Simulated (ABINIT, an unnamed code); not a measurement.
# Rhodium (Fm-3m): electron-phonon coupling, part 3 of 6

Aim: phonons of metallic Rhodium (Fm-3m) and how strongly they couple to the electrons.

ABINIT 10.8.3; DFT PBE, scalar-relativistic, plane waves, PseudoDojo norm-conserving pseudopotentials.

So far. Step 3 (Relaxing the cell and atoms): The volume changes by +3.1 % in this run and stands +3.1 % from the first cell. Step 4 (Self-consistent run for the response): The cell stands at -1.2 GPa: the relaxation ran with a smoothed and higher cutoff, and the difference is a stress of the finite basis. The relaxed cell has a = 3.834 Å (conventional setting).

The database entry behind the starting cell differs from later determinations by our own check (an axis about 0.2 % short against later determinations), so it need not match the best structure at ambient conditions.

## (7) Dispersion

anaddb transforms the dynamical matrices to force constants and back along the path; points of the mesh come back as solved, but for the sum rule and, in polar crystals, the LO-TO term at Γ; the rest is interpolation.

File anaddb.abi:

```
ddb_filepath "all_DDB"
output_file "anaddb.abo"
outdata_prefix "anaddb"
ifcflag 1
ngqpt 4 4 4
nqshft 1
q1shft 0.0 0.0 0.0
asr 1
chneut 0
dipdip 0
dipquad 0
quadquad 0
enunit 0
eivec 0
nph1l 62
qph1l 
    0.0 0.0 0.0 1.0
    0.05 0.0 0.05 1.0
    0.1 0.0 0.1 1.0
    0.15 0.0 0.15 1.0
    0.2 0.0 0.2 1.0
    0.25 0.0 0.25 1.0
    0.3 0.0 0.3 1.0
    0.35 0.0 0.35 1.0
    0.4 0.0 0.4 1.0
    0.45 0.0 0.45 1.0
    0.5 0.0 0.5 1.0
    0.5125 0.025 0.5125 1.0
    0.525 0.05 0.525 1.0
    0.5375 0.075 0.5375 1.0
    0.55 0.1 0.55 1.0
    0.5625 0.125 0.5625 1.0
    0.575 0.15 0.575 1.0
    0.5875 0.175 0.5875 1.0
    0.6 0.2 0.6 1.0
    0.6125 0.225 0.6125 1.0
    0.625 0.25 0.625 1.0
    0.375 0.375 0.75 1.0
    0.3375 0.3375 0.675 1.0
    0.3 0.3 0.6 1.0
    0.2625 0.2625 0.525 1.0
    0.225 0.225 0.45 1.0
    0.1875 0.1875 0.375 1.0
    0.15 0.15 0.3 1.0
    0.1125 0.1125 0.225 1.0
    0.075 0.075 0.15 1.0
    0.0375 0.0375 0.075 1.0
    0.0 0.0 0.0 1.0
    0.05 0.05 0.05 1.0
    0.1 0.1 0.1 1.0
    0.15 0.15 0.15 1.0
    0.2 0.2 0.2 1.0
    0.25 0.25 0.25 1.0
    0.3 0.3 0.3 1.0
    0.35 0.35 0.35 1.0
    0.4 0.4 0.4 1.0
    0.45 0.45 0.45 1.0
    0.5 0.5 0.5 1.0
    0.5 0.475 0.525 1.0
    0.5 0.45 0.55 1.0
    0.5 0.425 0.575 1.0
    0.5 0.4 0.6 1.0
    0.5 0.375 0.625 1.0
    0.5 0.35 0.65 1.0
    0.5 0.325 0.675 1.0
    0.5 0.3 0.7 1.0
    0.5 0.275 0.725 1.0
    0.5 0.25 0.75 1.0
    0.5 0.225 0.725 1.0
    0.5 0.2 0.7 1.0
    0.5 0.175 0.675 1.0
    0.5 0.15 0.65 1.0
    0.5 0.125 0.625 1.0
    0.5 0.1 0.6 1.0
    0.5 0.075 0.575 1.0
    0.5 0.05 0.55 1.0
    0.5 0.025 0.525 1.0
    0.5 0.0 0.5 1.0
```

File mrgddb.in:

```
all_DDB
merged
8
dfpt_gammao_DDB
dfpt_qo_DS1_DDB
dfpt_qo_DS2_DDB
dfpt_qo_DS3_DDB
dfpt_qo_DS4_DDB
dfpt_qo_DS5_DDB
dfpt_qo_DS6_DDB
dfpt_qo_DS7_DDB
```

Run with:

```sh
mrgddb < mrgddb.in > mrgddb.log
OMP_NUM_THREADS=1 anaddb anaddb.abi > anaddb.log
```

Numbers of over 12 decimals in the logs are rounded to 6 here.

anaddb.abo, the main output file:

```text
[banners, grids, parts of the stress and lines that vanish by symmetry left out]
-outvars_anaddb: echo values of input variables ----------------------

 Flags :
[...]
Phonon wavevector (reduced coordinates) :  0.00000  0.00000  0.00000
 Phonon energies in Hartree :
[...]
Phonon frequencies in cm-1    :
-  0.000000E+00  0.000000E+00  0.000000E+00
[...]
Phonon wavevector (reduced coordinates) :  0.05000  0.00000  0.05000
 Phonon energies in Hartree :
[...]
Phonon frequencies in cm-1    :
-  2.800097E+01  2.800097E+01  5.044095E+01
[...]
Phonon wavevector (reduced coordinates) :  0.10000  0.00000  0.10000
 Phonon energies in Hartree :
[...]
Phonon frequencies in cm-1    :
-  5.586504E+01  5.586504E+01  9.801047E+01
[...]
Phonon wavevector (reduced coordinates) :  0.15000  0.00000  0.15000
 Phonon energies in Hartree :
[...]
Phonon frequencies in cm-1    :
-  8.293606E+01  8.293606E+01  1.399528E+02
[...]
Phonon wavevector (reduced coordinates) :  0.20000  0.00000  0.20000
 Phonon energies in Hartree :
[...]
Phonon frequencies in cm-1    :
-  1.080143E+02  1.080143E+02  1.739180E+02
  Phonon wavevector (reduced coordinates) :  0.25000  0.00000  0.25000
 Phonon energies in Hartree :
[...]
Phonon frequencies in cm-1    :
-  1.298139E+02  1.298139E+02  1.984311E+02
  Phonon wavevector (reduced coordinates) :  0.30000  0.00000  0.30000
 Phonon energies in Hartree :
[...]
Phonon frequencies in cm-1    :
-  1.474854E+02  1.474854E+02  2.133554E+02
  Phonon wavevector (reduced coordinates) :  0.35000  0.00000  0.35000
 Phonon energies in Hartree :
[...]
Phonon frequencies in cm-1    :
-  1.608150E+02  1.608150E+02  2.200903E+02
  Phonon wavevector (reduced coordinates) :  0.40000  0.00000  0.40000
 Phonon energies in Hartree :
[...]
Phonon frequencies in cm-1    :
-  1.700281E+02  1.700281E+02  2.213178E+02
  Phonon wavevector (reduced coordinates) :  0.45000  0.00000  0.45000
 Phonon energies in Hartree :
[...]
Phonon frequencies in cm-1    :
-  1.754358E+02  1.754358E+02  2.202552E+02
  Phonon wavevector (reduced coordinates) :  0.50000  0.00000  0.50000
 Phonon energies in Hartree :
[...]
Phonon frequencies in cm-1    :
-  1.772219E+02  1.772219E+02  2.195562E+02
  Phonon wavevector (reduced coordinates) :  0.51250  0.02500  0.51250
 Phonon energies in Hartree :
[...]
Phonon frequencies in cm-1    :
-  1.771150E+02  1.773416E+02  2.193629E+02
  Phonon wavevector (reduced coordinates) :  0.52500  0.05000  0.52500
 Phonon energies in Hartree :
[...]
Phonon frequencies in cm-1    :
-  1.767945E+02  1.777038E+02  2.187858E+02
  Phonon wavevector (reduced coordinates) :  0.53750  0.07500  0.53750
 Phonon energies in Hartree :
[...]
Phonon frequencies in cm-1    :
-  1.762612E+02  1.783178E+02  2.178328E+02
[...]
Phonon wavevector (reduced coordinates) :  0.50000  0.17500  0.67500
 Phonon energies in Hartree :
[...]
Phonon frequencies in cm-1    :
-  1.752773E+02  1.846667E+02  2.042657E+02
  Phonon wavevector (reduced coordinates) :  0.50000  0.15000  0.65000
 Phonon energies in Hartree :
[...]
Phonon frequencies in cm-1    :
-  1.755225E+02  1.824177E+02  2.077164E+02
  Phonon wavevector (reduced coordinates) :  0.50000  0.12500  0.62500
 Phonon energies in Hartree :
[...]
Phonon frequencies in cm-1    :
-  1.758425E+02  1.806140E+02  2.109403E+02
  Phonon wavevector (reduced coordinates) :  0.50000  0.10000  0.60000
 Phonon energies in Hartree :
[...]
Phonon frequencies in cm-1    :
-  1.762129E+02  1.792502E+02  2.138165E+02
  Phonon wavevector (reduced coordinates) :  0.50000  0.07500  0.57500
 Phonon energies in Hartree :
[...]
Phonon frequencies in cm-1    :
-  1.765900E+02  1.782883E+02  2.162212E+02
  Phonon wavevector (reduced coordinates) :  0.50000  0.05000  0.55000
 Phonon energies in Hartree :
[...]
Phonon frequencies in cm-1    :
-  1.769182E+02  1.776689E+02  2.180382E+02
  Phonon wavevector (reduced coordinates) :  0.50000  0.02500  0.52500
 Phonon energies in Hartree :
[...]
Phonon frequencies in cm-1    :
-  1.771423E+02  1.773293E+02  2.191711E+02
  Phonon wavevector (reduced coordinates) :  0.50000  0.00000  0.50000
 Phonon energies in Hartree :
[...]
Phonon frequencies in cm-1    :
-  1.772219E+02  1.772219E+02  2.195562E+02
-
```

This step gave:

* lowest frequency on the path: 0 cm⁻¹

Anaddb. The phonon branches at the labelled points (cm⁻¹):

```csv
point,branch 1,branch 2,branch 3
Γ,0,0,0
X,177,177,220
U,167,191,202
jump to K,167,191,202
Γ,0,0,0
L,132,132,233
W,175,194,194
X,177,177,220
```

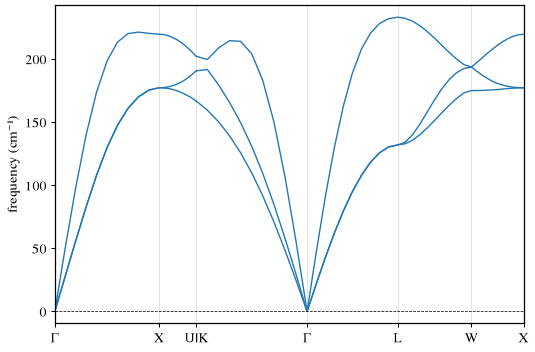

Phonon branches along the path.

All branches are real along the path.

## (8) Sums over the zone

Sums over the zone need many more wavevectors than were solved, so the interpolation is sampled on a dense mesh.

File anaddb.abi:

```
ddb_filepath "all_DDB"
output_file "anaddb.abo"
outdata_prefix "anaddb"
ifcflag 1
ngqpt 4 4 4
nqshft 1
q1shft 0.0 0.0 0.0
asr 1
chneut 0
dipdip 0
dipquad 0
quadquad 0
prtdos 2
ng2qpt 20 20 20
dosdeltae 4.5563e-06
ntemper 11
temperinc 100.0
tempermin 0.0
```

Run with:

```sh
OMP_NUM_THREADS=1 anaddb anaddb.abi > anaddb.log
```

anaddb.abo, the main output file:

```text
[banners, grids, parts of the stress and lines that vanish by symmetry left out]
-outvars_anaddb: echo values of input variables ----------------------

 Flags :
     ifcflag         1
 Miscellaneous information :
         asr         1
      chneut         0
 Interatomic Force Constants Inputs :
      dipdip         0
     dipquad         0
    quadquad         0
      ifcana         0
      ifcout         0
 Description of grid 1 :
        brav         1
       ngqpt         4         4         4
      nqshft         1
      q1shft
                     0.00000000E+00  0.00000000E+00  0.00000000E+00
 Phonon DOS information :
   dosdeltae  4.55630000E-06
    dossmear  4.55633525E-06
 Description of grid 2 (Fourier interp. or BZ sampling):
      ng2qpt        20        20        20
      ngrids         4
      q2shft         0.00000000E+00  0.00000000E+00  0.00000000E+00

================================================================================

 read the DDB information and perform some checks

  ==== Info on the Cryst% object ====
 Real(R)+Recip(G) space primitive vectors, cartesian coordinates (Bohr,Bohr^-1):
 R(1)=  0.0000000  3.6226712  3.6226712  G(1)= -0.1380197  0.1380197  0.1380197
 R(2)=  3.6226712  0.0000000  3.6226712  G(2)=  0.1380197 -0.1380197  0.1380197
 R(3)=  3.6226712  3.6226712  0.0000000  G(3)=  0.1380197  0.1380197 -0.1380197
 Unit cell volume ucvol=  9.5086038E+01 bohr^3
 Angles (23,13,12)=  6.00000000E+01  6.00000000E+01  6.00000000E+01 degrees
 Time-reversal symmetry is present
 Reduced atomic positions [iatom, xred, symbol]:
    1)    0.0000000  0.0000000  0.0000000  Rh

 DDB file with 8 blocks has been read.

================================================================================

 Calculation of the interatomic forces

       Homogeneous q point set in the B.Z.
 Grid q points  :       64
  1)   0.00000000E+00  0.00000000E+00  0.00000000E+00
  2)   2.50000000E-01  0.00000000E+00  0.00000000E+00
  3)   5.00000000E-01  0.00000000E+00  0.00000000E+00
  4)  -2.50000000E-01  0.00000000E+00  0.00000000E+00
  5)   0.00000000E+00  2.50000000E-01  0.00000000E+00
  6)   2.50000000E-01  2.50000000E-01  0.00000000E+00
  7)   5.00000000E-01  2.50000000E-01  0.00000000E+00
  8)  -2.50000000E-01  2.50000000E-01  0.00000000E+00
  9)   0.00000000E+00  5.00000000E-01  0.00000000E+00
 10)   2.50000000E-01  5.00000000E-01  0.00000000E+00
 11)   5.00000000E-01  5.00000000E-01  0.00000000E+00
 12)  -2.50000000E-01  5.00000000E-01  0.00000000E+00
 13)   0.00000000E+00 -2.50000000E-01  0.00000000E+00
 14)   2.50000000E-01 -2.50000000E-01  0.00000000E+00
[...]
58)   2.50000000E-01  5.00000000E-01 -2.50000000E-01
 59)   5.00000000E-01  5.00000000E-01 -2.50000000E-01
 60)  -2.50000000E-01  5.00000000E-01 -2.50000000E-01
 61)   0.00000000E+00 -2.50000000E-01 -2.50000000E-01
 62)   2.50000000E-01 -2.50000000E-01 -2.50000000E-01
 63)   5.00000000E-01 -2.50000000E-01 -2.50000000E-01
 64)  -2.50000000E-01 -2.50000000E-01 -2.50000000E-01

 The interatomic forces have been obtained

================================================================================

 Calculation of phonon density of states

 Average speed of sound partial sums:     0.1697278823E-02 (at units)
-                                   =           3.7131 [km/s]

 Debye frequency from partial sums:     0.1449432309E-02 (Ha)
-                                 =     0.9536806457E+01 (THz)
-Debye temperature from partial sums:     0.4576945233E+03 (K)

 Average speed of sound:     0.1799908373E-02 (at units)
-                      =           3.9376 [km/s]

 Debye frequency from DOS:     0.1537075296E-02 (Ha)
-                        =     0.1011346961E+02 (THz)
-Debye temperature from DOS:     0.4853699898E+03 (K)

-
```

This step gave:

- share of modes beyond 3i cm⁻¹ on the dense interpolated mesh: 0
- zero-point energy per atom: 31.08 meV
- heat capacity at 300 K: 23.59 J/(mol atoms K)
- vibrational entropy at 300 K: 31.98 J/(mol atoms K)

The phonon density of states has structure finer than the step of the table below, so its rows give means over 20 cm⁻¹, whole bins alone (the curve runs from -30 to 263 cm⁻¹). Peaks (cm⁻¹: height): 173.0: 0.0355, 217.0: 0.0675.

Tetrahedra. Table of phonon density of states by wavenumber; means over each step:

```csv
wavenumber (cm⁻¹),phonon density of states (1/cm⁻¹/cell)
0,2.5e-6
20,1.2e-4
40,6.1e-4
60,0.00154
80,0.00312
100,0.00597
120,0.0121
140,0.0255
160,0.0315
180,0.0234
200,0.0142
220,0.0313
240,4.2e-4
```

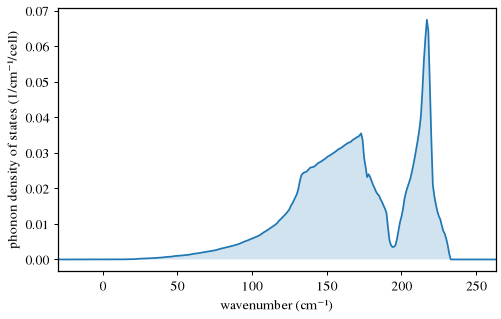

Phonon density of states, plotted against wavenumber.

Harmonic thermodynamic functions per atom, summed over the density of states scaled to three modes an atom; melting is ignored. Thermodynamic functions:

```csv
T (K),F_vib (meV/atom),S (J/mol-atom/K),C_V (J/mol-atom/K)
0,31.08,0,0
50,30.85,1.903,5.608
100,28.04,9.282,15.72
200,11.04,22.69,22.04
300,-17.56,31.98,23.59
400,-54.43,38.86,24.17
500,-97.61,44.28,24.44
600,-145.9,48.76,24.59
700,-198.4,52.55,24.69
800,-254.7,55.85,24.75
900,-314.1,58.77,24.79
1000,-376.4,61.38,24.82
```

At 300 K the heat capacity has reached 95 % of the Dulong-Petit value.

## (9) Levels on a dense mesh

The coupling is a sum over pairs of states at the Fermi level and needs a much denser mesh than the density does.

File nscf.abi:

```
# bands on a dense mesh
iscf -2
getden_filepath "gso_DEN"
tolwfr 1.0d-16
nbdbuf 2
prtwf 1

# basis, mesh and filling
ecut 40.0
ngkpt 32 32 32
nshiftk 1
shiftk 0.0 0.0 0.0
istwfk *1
occopt 7
tsmear 0.01
nband 15
nstep 100
diemac 1000000.0
prtebands 0
prtgsr 0

# cell and atoms
acell 5.123230753 5.123230753 5.123230753
rprim 
    0.0 0.7071067812 0.7071067812
    0.7071067812 0.0 0.7071067812
    0.7071067812 0.7071067812 0.0
ntypat 1
znucl 45
natom 1
typat 1
xred 
    0.0 0.0 0.0
pp_dirpath "./pseudo"
pseudos "Rh.upf"
```

Run with:

```sh
OMP_NUM_THREADS=1 mpirun -n 16 abinit nscf.abi > nscf.log
```

nscf.abo, the main output file:

```text
[banners, grids, parts of the stress and lines that vanish by symmetry left out]
- input  file    -> nscf.abi
- output file    -> nscf.abo
- root for input  files -> nscfi
[...]
Symmetries : space group Fm -3 m (#225); Bravais cF (face-center cubic)
[...]
mpw =        1174          nfft =       27000          nkpt =         897
[...]
== DATASET  1 ==================================================================
[...]
cutoff_energies: {ecut:  40.0, pawecutdg:  -1.0, }
[...]
-outvars: echo values of variables after computation
            acell      5.1232307530E+00  5.1232307530E+00  5.1232307530E+00 Bohr
================================================================================
```

(Continued in part 4 of 6.)

[Host names and launcher messages were left out of these logs when they were recorded.]

[Logs are printed without paths, hosts, clocks, repeated set-up lines and the standing remarks that a program may print on its own settings, such as how far it seeks lower states.]

[Hosts, paths, dates, database ids (printed as entryN), source tags and the programs' standing remarks are cut or masked in the printed files.]
